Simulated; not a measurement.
# Electron–phonon scattering in Au (Fm-3m), part 2 of 3

Wanted: the electron–phonon coupling λ, α²F(ω) and the phonon-limited resistivity of Au (Fm-3m), on meshes from cheap to dear.

DFT PBE, scalar-relativistic, plane waves, PAW; PAW set soft_1.

So far. Step 2 (Rough relaxation): The largest force is now zero by symmetry and the largest stress component 0.093 GPa. Step 3 (Relaxation): The largest force is now zero by symmetry and the largest stress component 0.012 GPa, small enough for phonons. The relaxed cell has a = 4.159 Å (conventional setting).

### 4. Resistivity: q 3×3×3, k 9×9×9, scattering 16×16×16

Phonons, couplings and the Boltzmann equation in one run.

input.yaml

```yaml
crystal:
  lattice:
    - [0.0, 2.079711394, 2.079711394]
    - [2.079711394, 0.0, 2.079711394]
    - [2.079711394, 2.079711394, 0.0]
  atoms:
    - { symbol: Au, position: [0.0, 0.0, 0.0] }
kpoints:
  mp_grid: { grid: [9, 9, 9] }
hamiltonian:
  xc: pbe
  pseudopotentials: { kind: paw, paw: { folder: soft_1 } }
scf:
  occupations: { method: methfessel_paxton, width: 0.2 }
output:
  eigenvalues: true
phonons:
  method: dfpt
  qmesh: [3, 3, 3]
  temperatures: { t_max: 1000, t_step: 50 }
  qpath:
    path:
      - [[0.0, 0.0, 0.0], [0.5, 0.0, 0.5], [0.625, 0.25, 0.625]]
      - [[0.375, 0.375, 0.75], [0.0, 0.0, 0.0], [0.5, 0.5, 0.5], [0.5, 0.25, 0.75], [0.5, 0.0, 0.5]]
    npoints: 6
  electrical_resistivity:
    mesh: [16, 16, 16]
    temperatures: [20.0, 50.0, 80.0, 100.0, 150.0, 200.0, 273.0, 300.0, 400.0, 500.0, 600.0, 800.0]
  superconductivity: { mesh: [16, 16, 16] }
```

Command:

```console
> dft run input.yaml --threads 16 --pin off --max-ram 92160MiB --backend cuda --events-out ev --progress --plain --runs-dir out --max-vram 78GiB
```

Numbers of over 12 decimals in the logs are rounded to 6 here.

The log of the run:

```text
[...]
Crystal: 1 atoms, lattice volume = 17.990 Å³
Basis set: ecut = 420 eV, 339 PW (Γ), exchange–correlation on 40×40×40 points (8 copies of the dense FFT grid, shifted against one another)
Bands: 14, of which v1, the nominal top of the filled ones, is band 10 counted from 1 (9 counted from 0)
Symmetry: 48 space group operations
k-points: 35 of 729
[...]
SCF iter   1: F=—  HF=-13151.479534 eV  |F-HF|=—  |Δ(HF+E_count)|=         —  Δρ=6.44e-2  dr2=8.51e-1  ethr=3.10e-3  ⟨swp⟩=3.6  Hψ=2284  notcnv=0
[...]
SCF iter   2: F=—  HF=-13151.255482 eV  |F-HF|=—  |Δ(HF+E_count)|=   2.24e-1  S|Δr|=    0.00e0  Δρ=2.25e-2  dr2=4.94e-2  ethr=3.10e-3  ⟨swp⟩=2.4  Hψ=1116  notcnv=0
[...]
SCF iter   7: F=-13151.235202 eV  HF=-13151.235202 eV  |F-HF|=3.64e-12  |Δ(HF+E_count)|=   4.20e-9  S|Δr|=    0.00e0  Δρ=2.74e-7  dr2=3.71e-12  ethr=1.00e-12  ⟨swp⟩=5.0  Hψ=2744  notcnv=0
SCF 1 converged in 7 iterations: F = -13151.235202 eV  dr2 = 3.71e-12
[...]
NSCF: frozen V_eff on 35 k-points, pencils in batches of 32, up to order 56
[...]
NSCF: frozen V_eff on 35 k-points
[...]
DFPT response loops at q = (0, 0, 0) (fractional): preconditioner auto → Kerker (q_TF=auto, 2.753 Å⁻¹) (partly filled bands, converged f_vac=0.000); β = 1.00, the filter's whole step (`scf.mixing.beta` (0.50) is not read by the response loops under this deck's `scf.mixing.preconditioner`; to damp them name `kerker` or `kerker_dos`, under which they read `scf.mixing.beta`, and type it under 1.00, their step now; both keys bind the ground state too); Anderson in place of MSR1; while a model of the screening serves, it and β = 1 on shorter waves in the place of filter and β
[...]
SCF iter   1: F=—  HF=-13151.479534 eV  |F-HF|=—  |Δ(HF+E_count)|=         —  Δρ=6.44e-2  dr2=8.51e-1  ethr=3.10e-3  ⟨swp⟩=3.6  Hψ=2284  notcnv=0
[...]
SCF iter   6: F=—  HF=-13151.235202 eV  |F-HF|=—  |Δ(HF+E_count)|=   6.19e-5  S|Δr|=    0.00e0  Δρ=1.27e-5  dr2=2.08e-8  ethr=9.96e-9  ⟨swp⟩=2.1  Hψ=660  notcnv=0
[...]
SCF 2 converged in 7 iterations: F = -13151.235202 eV  dr2 = 3.66e-12
[...]
SCF converged after 7 iterations
[...]
mean free path at 50 K (of a tensor a third of its trace): 283 nm by what each carries, 260 by the Fermi surface alone
  Hall coefficient in a weak field at 50 K (a third of the trace): -8.727e-11 m³/C (as a tensor it moves by 0.5 % between the two finest meshes); by each state's relaxation time: -8.342e-11 m³/C; by a constant relaxation time: -8.662e-11 m³/C
[...]
the resistivity times a path that all electrons share, by the Fermi surface of the deck's mesh alone (a third of the trace): 8.689e-16 Ω·m²
  not converged in the mesh (λ; λ_tr; the resistivity at 20 K by 8.29 %; the resistivity at 50 K by 3.55 %; the resistivity at 80 K by 2.66 %; the resistivity at 100 K by 2.46 %; the resistivity at 150 K by 2.25 %; the resistivity at 200 K by 2.16 %; the resistivity at 273 K by 2.06 %; the resistivity at 300 K by 2.02 %): between neighbouring meshes, the two finest first, λ moves by 4.14 % and 13.62 %, λ_tr by 7.24 % and 19.78 % and the resistivity by up to 8.29 % and 4.53 %; an estimate, no bound, puts it up to 4.9e-7 % above the Boltzmann equation's exact value after up to 5 iterations (at most 30 are made, fewer where the estimate is under 1.0e-6 % of each spin channel's own resistivity)
  vibrations of 27 cells: unjudged by the run; compare a larger repeat
  the changes of the potential over all sites missed a rigid shift's by 0.00 % (the site terms' by 0.01 %)
  at the force constants' own smearing the fine mesh and the k-points of their solves give squared frequencies that differ by 4.3 % of the larger at the most, at (0, 0.3333, -0.3333)
--- Superconductivity: potentials and phonons of a 3×3×3 supercell ---
           mesh         λ    ħω_log (meV)  μ* declared at (meV)
       16×16×16    0.1998           8.138                9.660
          8×8×8    0.2081           8.114                9.543
          4×4×4    0.2364           7.984                9.380
  λ by the species' shares of the modes' patterns: Au 0.1998
  with the Fermi level up to 16.9 meV (the hardest mode) off, states and modes as they are: density of states 0.1468 to 0.1469 /eV of one spin and cell, λ 0.1989 to 0.2008
  transition temperature on the deck's mesh (K), isotropic and anisotropic, restricted to the Fermi surface (FSR) and over the full bandwidth (FBW), and the last with the density of states resolved in a narrower window:
        μ*   McMillan   Allen–Dynes      iso. FSR      iso. FBW    aniso. FSR    aniso. FBW  narrow window
      0.08      0.001         0.001    none_found    none_found    none_found    none_found     none_found
      0.10      0.000         0.000    none_found    none_found    none_found    none_found     none_found
      0.12      0.000         0.000    none_found    none_found    none_found    none_found     none_found
      0.13      0.000         0.000    none_found    none_found    none_found    none_found     none_found
      0.14      0.000         0.000    none_found    none_found    none_found    none_found     none_found
      0.16      0.000         0.000    none_found    none_found    none_found    none_found     none_found
      0.20          -             -    none_found    none_found    none_found    none_found     none_found
  none_found: no transition down to 0.1 K
  isotope coefficients −∂ln Tc/∂ln M under μ* = 0.13, the force constants as they are, of the isotropic transitions restricted to the Fermi surface and over the full bandwidth: Au - and -
  not converged in the mesh (λ): between neighbouring meshes, the two finest first, λ moves by 4.14 % and 13.62 % and the anisotropic transition temperature over the full bandwidth at μ* = 0.13 by nothing (neither mesh has one) and nothing (neither mesh has one); converged means that the two finest part by at most 2.00 % and 5.00 %
  vibrations of 27 cells: unjudged by the run; compare a larger repeat
[...]
```

It took 8.5 s on 1 × NVIDIA GB200 with 16 threads of Arm Neoverse V2, shared host; peak memory 2.5 GiB; 62 s of CPU time.

This step gave:

```
zero-point energy                                                              : 0.01510 eV/cell
share of imaginary modes in the plain interpolation between solved wavevectors : 0
highest frequency, solved or plainly interpolated                              : 135 cm⁻¹
Debye temperature (second moment)                                              : 160 K
resistivity at 300 K                                                           : 2.991 μΩ cm
coupling constant λ                                                            : 0.1998
density of states at the Fermi level                                           : 0.1469 states/eV a spin and cell
log mean phonon energy ħω_log                                                  : 8.138 meV
transport coupling constant λ_tr                                               : 0.1993, 0.1993, 0.1993 (xx, yy, zz)
Drude plasma energy                                                            : 8.707, 8.707, 8.707 eV (xx, yy, zz)
resistivity times mean free path                                               : 8.689, 8.689, 8.689 × 10⁻¹⁶ Ω m² (xx, yy, zz)
second-moment phonon energy ħω₂                                                : 9.66 meV
coupling λ by branch                                                           : 0.0745, 0.0838, 0.0415 (branches by rank of frequency)
```

Table of Eliashberg function α²F by phonon energy; read off at these points:

```csv
phonon energy (meV),α²F,α²F tr
1.0,0.00115,1.1e-4
2.0,0.00475,0.00159
3.0,0.00790,0.00546
4.0,0.0129,0.0122
5.0,0.0206,0.0228
6.0,0.0380,0.0466
7.0,0.0874,0.113
8.0,0.136,0.162
8.7,0.151,0.168
9.0,0.116,0.132
10.0,0.0808,0.0772
11.0,0.0730,0.0577
12.0,0.0567,0.0401
13.0,0.0126,0.00859
14.0,0.0753,0.0539
15.0,0.122,0.0959
15.1,0.123,0.0985
16.0,0.0455,0.0390
```

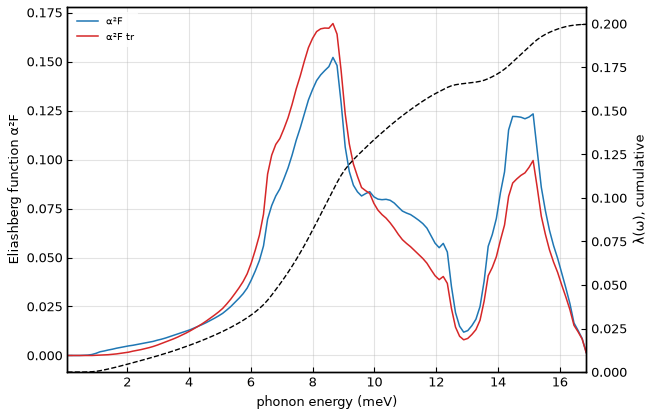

Eliashberg function α²F, plotted against phonon energy. The dashed line is the running λ.

By its own test the run is not converged in the mesh. λ = 0.200 and 2.99 μΩ cm at 300 K.

### 5. Electron–phonon run: q 4×4×4, k 12×12×12, scattering 16×16×16

The next rung changes the q mesh, which sets the reach of the force constants and couplings; the k mesh of the density and its response.

input.yaml: that of step 4 with these lines changed.

```diff
@@ -8,3 +8,3 @@
 kpoints:
-  mp_grid: { grid: [9, 9, 9] }
+  mp_grid: { grid: [12, 12, 12] }
 hamiltonian:
@@ -18,3 +18,3 @@
   method: dfpt
-  qmesh: [3, 3, 3]
+  qmesh: [4, 4, 4]
   temperatures: { t_max: 1000, t_step: 50 }
```

The log of the run:

```text
[...]
Crystal: 1 atoms, lattice volume = 17.990 Å³
Basis set: ecut = 420 eV, 339 PW (Γ), exchange–correlation on 40×40×40 points (8 copies of the dense FFT grid, shifted against one another)
Bands: 14, of which v1, the nominal top of the filled ones, is band 10 counted from 1 (9 counted from 0)
Symmetry: 48 space group operations
k-points: 72 of 1728
[...]
0.13      0.000         0.000    none_found    none_found    none_found    none_found     none_found
      0.14      0.000         0.000    none_found    none_found    none_found    none_found     none_found
      0.16      0.000         0.000    none_found    none_found    none_found    none_found     none_found
      0.20          -             -    none_found    none_found    none_found    none_found     none_found
  none_found: no transition down to 0.1 K
[...]
vibrations of 64 cells: unjudged by the run; compare a larger repeat
[...]
[key lines of the parts left out:]
SCF converged after 8 iterations
```

Run time: 12 s. Hardware: 1 × NVIDIA GB200 with 16 threads; peak memory 2.7 GiB.

Numbers from this step:

* zero-point energy: 0.01460 eV/cell
* highest frequency, solved or plainly interpolated: 138.3 cm⁻¹
* Debye temperature (second moment): 156 K
* resistivity at 300 K: 2.954 μΩ cm
* coupling constant λ: 0.1944
* log mean phonon energy ħω_log: 8.299 meV
* transport coupling constant λ_tr: 0.1969, 0.1969, 0.1969 (xx, yy, zz)
* second-moment phonon energy ħω₂: 9.712 meV
* coupling λ by branch: 0.0719, 0.0841, 0.0383 (branches by rank of frequency)

By its own test the run is not converged in the mesh. λ = 0.194 and 2.95 μΩ cm at 300 K, against 0.200 and 2.99 in the run with q 3×3×3, k 9×9×9, scattering 16×16×16 (-2.7 % and -1.2 %).

### 6. Coupling and resistivity: q 4×4×4, k 16×16×16, scattering 24×24×24

The next rung changes the k mesh of the density and its response; the scattering mesh, which samples the Fermi surface.

input.yaml: that of step 5 with these lines changed.

```diff
@@ -8,3 +8,3 @@
 kpoints:
-  mp_grid: { grid: [12, 12, 12] }
+  mp_grid: { grid: [16, 16, 16] }
 hamiltonian:
@@ -26,4 +26,4 @@
   electrical_resistivity:
-    mesh: [16, 16, 16]
+    mesh: [24, 24, 24]
     temperatures: [20.0, 50.0, 80.0, 100.0, 150.0, 200.0, 273.0, 300.0, 400.0, 500.0, 600.0, 800.0]
-  superconductivity: { mesh: [16, 16, 16] }
+  superconductivity: { mesh: [24, 24, 24] }
```

The log of the run:

```text
[...]
Crystal: 1 atoms, lattice volume = 17.990 Å³
Basis set: ecut = 420 eV, 339 PW (Γ), exchange–correlation on 40×40×40 points (8 copies of the dense FFT grid, shifted against one another)
Bands: 14, of which v1, the nominal top of the filled ones, is band 10 counted from 1 (9 counted from 0)
Symmetry: 48 space group operations
k-points: 145 of 4096
[...]
0.20          -             -    none_found    none_found    none_found    none_found     none_found
  none_found: no transition down to 0.1 K
[...]
converged in the mesh: between neighbouring meshes, the two finest first, λ moves by 0.03 % and 1.53 % and the anisotropic transition temperature over the full bandwidth at μ* = 0.13 by nothing (neither mesh has one) and nothing (neither mesh has one); converged means that the two finest part by at most 2.00 % and 5.00 %
  vibrations of 64 cells: unjudged by the run; compare a larger repeat
[...]
[key lines of the parts left out:]
SCF converged after 8 iterations
```

Run time: 19 s. Hardware: 1 × NVIDIA GB200 with 16 threads; peak memory 2.8 GiB; 2.7 min of CPU time.

This step gave:

```
zero-point energy                                 : 0.01475 eV/cell
highest frequency, solved or plainly interpolated : 137.3 cm⁻¹
Debye temperature (second moment)                 : 158 K
resistivity at 300 K                              : 3.009 μΩ cm
coupling constant λ                               : 0.1996
density of states at the Fermi level              : 0.1463 states/eV a spin and cell
log mean phonon energy ħω_log                     : 8.284 meV
transport coupling constant λ_tr                  : 0.1995, 0.1995, 0.1995 (xx, yy, zz)
Drude plasma energy                               : 8.717, 8.717, 8.717 eV (xx, yy, zz)
resistivity times mean free path                  : 8.683, 8.683, 8.683 × 10⁻¹⁶ Ω m² (xx, yy, zz)
second-moment phonon energy ħω₂                   : 9.708 meV
coupling λ by branch                              : 0.074, 0.0857, 0.0398 (branches by rank of frequency)
```

Phonon-limited, linearised Boltzmann equation on a 24x24x24 mesh. Table of resistivity, along x by temperature:

```csv
temperature (K),"resistivity, along x (μΩ cm)"
20,0.0282
50,0.337
80,0.691
100,0.917
150,1.46
200,1.98
273,2.73
300,3.01
400,4.03
500,5.04
600,6.06
800,8.09
```

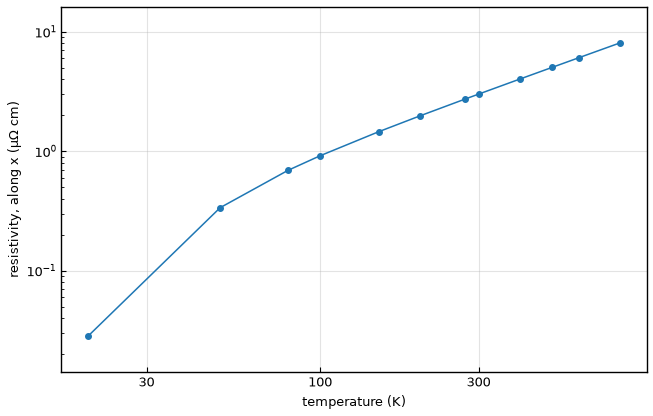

Resistivity, along x against temperature.

By its own test the run is not converged in the mesh. λ = 0.200 and 3.01 μΩ cm at 300 K, against 0.194 and 2.95 in the run with q 4×4×4, k 12×12×12, scattering 16×16×16 (+2.7 % and +1.9 %).

### 7. Resistivity: q 4×4×4, k 20×20×20, scattering 32×32×32

The next rung changes the k mesh of the density and its response; the scattering mesh, which samples the Fermi surface.

input.yaml: that of step 6 with these lines changed.

```diff
@@ -8,3 +8,3 @@
 kpoints:
-  mp_grid: { grid: [16, 16, 16] }
+  mp_grid: { grid: [20, 20, 20] }
 hamiltonian:
@@ -26,4 +26,4 @@
   electrical_resistivity:
-    mesh: [24, 24, 24]
+    mesh: [32, 32, 32]
     temperatures: [20.0, 50.0, 80.0, 100.0, 150.0, 200.0, 273.0, 300.0, 400.0, 500.0, 600.0, 800.0]
-  superconductivity: { mesh: [24, 24, 24] }
+  superconductivity: { mesh: [32, 32, 32] }
```

The log of the run:

```text
[...]
Crystal: 1 atoms, lattice volume = 17.990 Å³
Basis set: ecut = 420 eV, 339 PW (Γ), exchange–correlation on 40×40×40 points (8 copies of the dense FFT grid, shifted against one another)
Bands: 14, of which v1, the nominal top of the filled ones, is band 10 counted from 1 (9 counted from 0)
Symmetry: 48 space group operations
k-points: 256 of 8000
[...]
0.13      0.000         0.000    none_found    none_found    none_found    none_found     none_found
      0.14      0.000         0.000    none_found    none_found    none_found    none_found     none_found
      0.16      0.000         0.000    none_found    none_found    none_found    none_found     none_found
      0.20          -             -    none_found    none_found    none_found    none_found     none_found
  none_found: no transition down to 0.1 K
[...]
vibrations of 64 cells: unjudged by the run; compare a larger repeat
[...]
[key lines of the parts left out:]
SCF converged after 8 iterations
```

It took 33 s on 1 × NVIDIA GB200 with 16 threads; peak memory 2.9 GiB; 5.7 min of CPU time.

Numbers from this step:

* zero-point energy: 0.01474 eV/cell
* highest frequency, solved or plainly interpolated: 136.6 cm⁻¹
* resistivity at 300 K: 2.997 μΩ cm
* coupling constant λ: 0.198
* density of states at the Fermi level: 0.1459 states/eV a spin and cell
* log mean phonon energy ħω_log: 8.352 meV
* transport coupling constant λ_tr: 0.1975, 0.1975, 0.1975 (xx, yy, zz)
* Drude plasma energy: 8.722, 8.722, 8.722 eV (xx, yy, zz)
* resistivity times mean free path: 8.684, 8.684, 8.684 × 10⁻¹⁶ Ω m² (xx, yy, zz)
* second-moment phonon energy ħω₂: 9.752 meV
* coupling λ by branch: 0.073, 0.0847, 0.0404 (branches by rank of frequency)

λ = 0.198 and 3.00 μΩ cm at 300 K, against 0.200 and 3.01 in the run with q 4×4×4, k 16×16×16, scattering 24×24×24 (-0.8 % and -0.4 %).

### 8. Resistivity: q 8×8×8, k 24×24×24, scattering 40×40×40

The next rung changes the q mesh, which sets the reach of the force constants and couplings; the k mesh of the density and its response; the scattering mesh, which samples the Fermi surface.

input.yaml, the sections that differ from step 7:

```yaml
kpoints:
  mp_grid: { grid: [24, 24, 24] }
phonons:
  method: dfpt
  qmesh: [8, 8, 8]
  temperatures: { t_max: 1000, t_step: 50 }
  qpath:
    path:
      - [[0.0, 0.0, 0.0], [0.5, 0.0, 0.5], [0.625, 0.25, 0.625]]
      - [[0.375, 0.375, 0.75], [0.0, 0.0, 0.0], [0.5, 0.5, 0.5], [0.5, 0.25, 0.75], [0.5, 0.0, 0.5]]
    npoints: 6
  electrical_resistivity:
    mesh: [40, 40, 40]
    temperatures: [20.0, 50.0, 80.0, 100.0, 150.0, 200.0, 273.0, 300.0, 400.0, 500.0, 600.0, 800.0]
  superconductivity: { mesh: [40, 40, 40] }
# crystal, hamiltonian, scf, output: as in step 7
```

The log of the run:

```text
[...]
Crystal: 1 atoms, lattice volume = 17.990 Å³
Basis set: ecut = 420 eV, 339 PW (Γ), exchange–correlation on 40×40×40 points (8 copies of the dense FFT grid, shifted against one another)
Bands: 14, of which v1, the nominal top of the filled ones, is band 10 counted from 1 (9 counted from 0)
Symmetry: 48 space group operations
k-points: 413 of 13824
[...]
0.13      0.000         0.000    none_found    none_found    none_found    none_found     none_found
      0.14      0.000         0.000    none_found    none_found    none_found    none_found     none_found
      0.16      0.000         0.000    none_found    none_found    none_found    none_found     none_found
      0.20          -             -    none_found    none_found    none_found    none_found     none_found
  none_found: no transition down to 0.1 K
[...]
vibrations of 512 cells: unjudged by the run; compare a larger repeat
[...]
[key lines of the parts left out:]
SCF converged after 8 iterations
```

Elapsed: 2.7 min, on 1 × NVIDIA GB200 with 16 threads; peak memory 8 GiB.

This step gave:

| Property | Result |
| --- | --- |
| highest frequency, solved or plainly interpolated | 136.5 cm⁻¹ |
| resistivity at 300 K | 2.979 μΩ cm |
| coupling constant λ | 0.1987 |
| density of states at the Fermi level | 0.146 states/eV a spin and cell |
| log mean phonon energy ħω_log | 8.39 meV |
| transport coupling constant λ_tr | 0.1958, 0.1958, 0.1958 (xx, yy, zz) |
| Drude plasma energy | 8.724, 8.724, 8.724 eV (xx, yy, zz) |
| resistivity times mean free path | 8.679, 8.679, 8.679 × 10⁻¹⁶ Ω m² (xx, yy, zz) |
| second-moment phonon energy ħω₂ | 9.758 meV |
| coupling λ by branch | 0.0718, 0.0839, 0.043 (branches by rank of frequency) |

Solved on the 8×8×8 mesh alone; all other wavevectors are interpolated. The phonon branches at the labelled points (cm⁻¹):

```csv
point,branch 1,branch 2,branch 3
Γ,0,0,0
X,76,76,133
U,68,96,116
jump to K,68,96,116
Γ,0,0,0
L,53,53,136
W,73,104,104
X,76,76,133
```

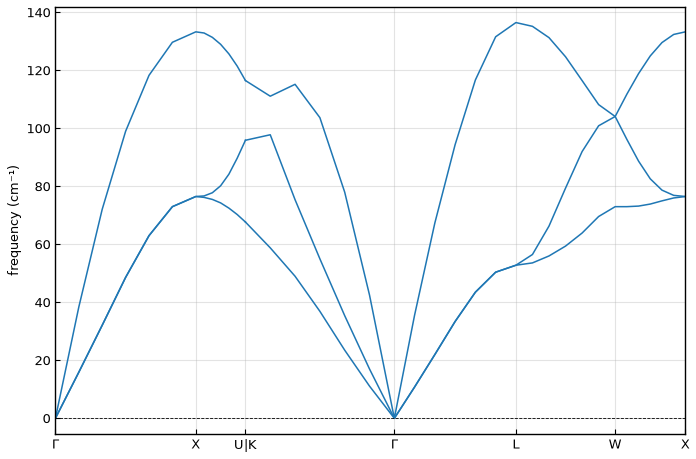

Phonon branches along the path.

λ = 0.199 and 2.98 μΩ cm at 300 K, against 0.198 and 3.00 in the run with q 4×4×4, k 20×20×20, scattering 32×32×32 (+0.4 % and -0.6 %).

(Part 2 of 3 ends here.)

[Logs are printed without paths, hosts, clocks, repeated set-up lines and the standing remarks that a program may print on its own settings, such as how far it seeks lower states.]

[Hosts, paths, dates, database ids (printed as entryN), source tags and the programs' standing remarks are cut or masked in the printed files.]
